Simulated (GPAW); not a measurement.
# The band structure of BeS

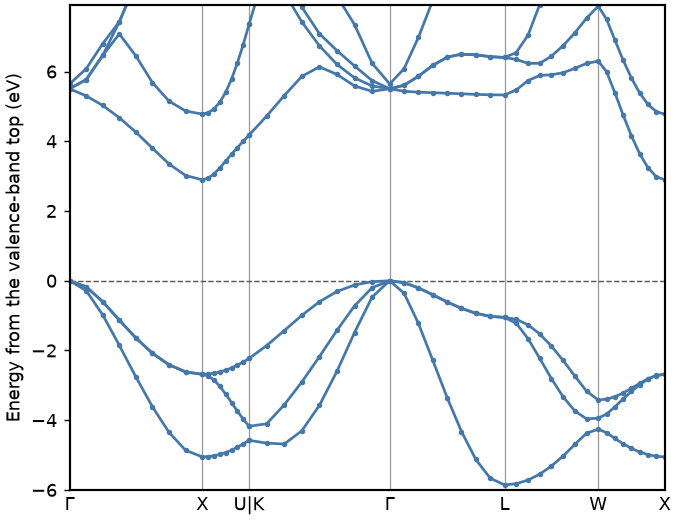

BeS, cubic, space group F4̄3m (No. 216), with a = 4.850 Å. The plot shows bands computed with LDA in GPAW (a plane-wave cutoff of 600 eV). Dots are the computed points. Zero is the top of the valence band.

Along this path the valence-band top lies at Γ and the conduction-band bottom at X. The gap between them is 2.90 eV and indirect; the smallest vertical gap is 5.46 eV, between Γ and K (about 12 % of the way from Γ). The uppermost set of filled bands, three in number, spans 5.9 eV on these lines. LDA as a rule gives too small a gap, so the measured one is probably larger.

| point | highest filled (eV) | lowest empty (eV) | difference (eV) |
| --- | --- | --- | --- |
| Γ | 0.00 | 5.51 | 5.51 |
| X | −2.68 | 2.90 | 5.58 |
| U | −2.23 | 4.18 | 6.41 |
| K | −2.23 | 4.18 | 6.41 |
| L | −1.05 | 5.33 | 6.38 |
| W | −3.42 | 6.30 | 9.72 |

Measured cost of this study's runs, whether or not they are used above (GPAW, LDA, BeS, 2 atoms, cutoff 600 eV), all on 4 MPI ranks of Arm Neoverse V1, shared host:

| run | k-mesh | wall time |
| --- | --- | --- |
| SCF | 8×8×8 | 4 s |
| bands | – | 4.6 s |

Each time is that of one step. Some steps read the files of earlier runs, which need not all be listed here.
